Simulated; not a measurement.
## Single-point calculation of Na2H2

Na2H2 ((NaH)2 ring), computed with RKS CAM-B3LYP-d4/def2-SVPD.

Some settings of this run were made unusual or wrong on purpose. The geometry comes from this level: PBE0-D4/def2-TZVP.

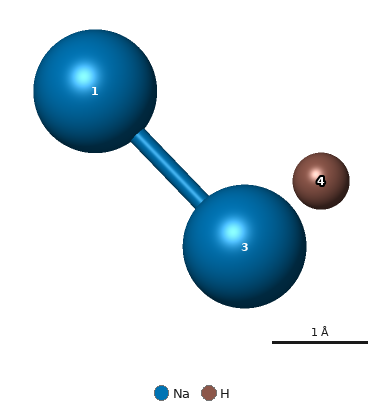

**Figure 1.** The input geometry (ball-and-stick view, seen at a tilt; atoms are numbered from 1 in the order of the input). Sticks mark near contacts. Bond lengths as drawn: H–Na 0.07 Å and Na–Na 2.28 Å.

The input:
```yaml
crystal:
  periodic: [false, false, false]
  atoms:
    - {symbol: Na, position_ang: [-0.650708, 1.544105, 0.366988]}
    - {symbol: H, position_ang: [-0.650708, 1.494105, 0.316988]}
    - {symbol: Na, position_ang: [-1.076943, -0.693428, 0.499896]}
    - {symbol: H, position_ang: [0.667837, -1.320579, -0.227433]}
basis:
  gaussian: {orbitals: def2-SVPD}
hamiltonian: {xc: {name: CAM-B3LYP}, dispersion: d4}
scf: {omitted_lower_state_checks: [starts]}
```

Launch command:
```bash
dft run in.yaml --threads 4 --pin off --events-out ev --progress --plain --max-ram 3916MiB
```

Output:
```
Functional definition: CAM-B3LYP
  name "CAM-B3LYP"
  cite "Yanai, Tew & Handy, Chem. Phys. Lett. 393, 51 (2004) doi:10.1016/j.cplett.2004.06.011"
  cite "Iikura, Tsuneda, Yanai & Hirao, J. Chem. Phys. 115, 3540 (2001) doi:10.1063/1.1383587"
  cite "Becke, Phys. Rev. A 38, 3098 (1988) doi:10.1103/PhysRevA.38.3098"
  cite "Lee, Yang & Parr, Phys. Rev. B 37, 785 (1988) doi:10.1103/PhysRevB.37.785"
  cite "Vosko, Wilk & Nusair, Can. J. Phys. 58, 1200 (1980) doi:10.1139/p80-159"
  parameter alpha = 0.19
  parameter beta = 0.46
  parameter omega = 0.33/bohr
  parameter ac = 0.81
  # Exact exchange under (alpha + beta erf(omega r))/r, Becke's under what is left of 1/r.
  exchange = (1 - alpha - beta)*b88_x + beta*b88_x_sr(omega) + alpha*exact_x + beta*exact_x_lr(omega)
  correlation = (1 - ac)*vwn5_c + ac*lyp_c
these checks for a lower state are left out or cut short: starts
518 factors; their error is unknown
252 factors; integrals over basis functions are off by at most 3.7e-5 eV
mean field evaluation 1: about -7350.2317 eV, gradient 5.0e1 eV
mean field evaluation 2: about -7352.8398 eV, gradient 2.2e1 eV
mean field evaluation 4: about -7353.4927 eV, gradient 1.5e-1 eV
mean field evaluation 8: about -7353.5357 eV, gradient 2.3e-1 eV
mean field -7353.53573419 eV, -270.2374538259 hartree, gradient 4.5e-5 eV, S^2 0.000000; 0 other end points of the search recorded, 0 dependent functions left out
reference -7353.53584844 eV, -270.2374580245 hartree; 12, 12 occupied and 40, 40 virtual orbitals, 518 factors
Total energy: -7353.77444229 eV, -270.2462261870 hartree
Checks for a lower state left out: starts
```

What the run reported:

```csv
quantity,value
outcome,converged
total energy,−7353.7744 eV
mean-field energy,−7353.5358 eV
dispersion energy,−0.2386 eV
SCF solution under orbital rotations,stable
hardware,"4 threads of Intel Xeon @ 2.50GHz, 180 GiB of memory available, shared host"
wall time,1.4 s (CPU time 3.3 s)
peak memory,0.12 GiB
```

The input was spoiled on purpose: two atoms are placed far too close. The run converged all the same; its numbers are those of the faulty input and shouldn't be used.
